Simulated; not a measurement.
# How the lattice of Ir takes up heat

Iridium (Ir) in the cubic space group Fm3̄m, a = 3.810 Å. The phonons behind the curve were computed with LDA by linear response on a 4 × 4 × 4 mesh of wavevectors (a plane-wave cutoff of 420 eV and 20 × 20 × 20 k-points), at the computed lattice constants.

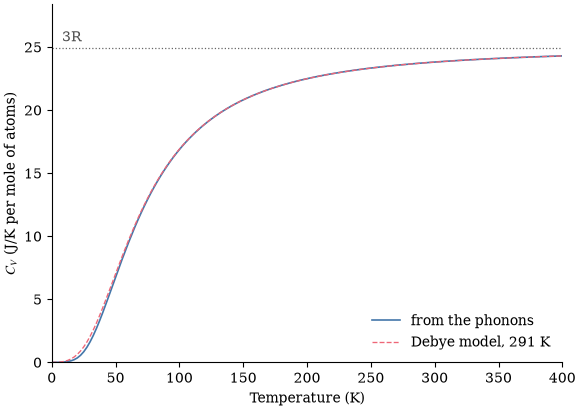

At 300 K the heat capacity is 23.8 J/K per mole of atoms, 95 % of the classical 3R = 24.9. Half of 3R is reached at 73 K and 90 % at 198 K. The highest phonon frequency is 208 cm⁻¹, which corresponds to 299 K: far below that temperature the stiffest modes are hardly excited. The dashed line is a Debye model with 291 K, taken from the second moment of the spectrum. It departs most near 32 K, where it is 0.4 J/K higher than the sum over the computed modes. The calculation is harmonic and at constant volume, so a measured heat capacity at constant pressure lies somewhat higher at high temperature.

Run time: 80 s on 8 threads of Arm Neoverse V1, shared host (DFPT phonons, LDA, Ir, 1 atom, k-mesh 20×20×20, cutoff 420 eV, q-mesh 4×4×4).
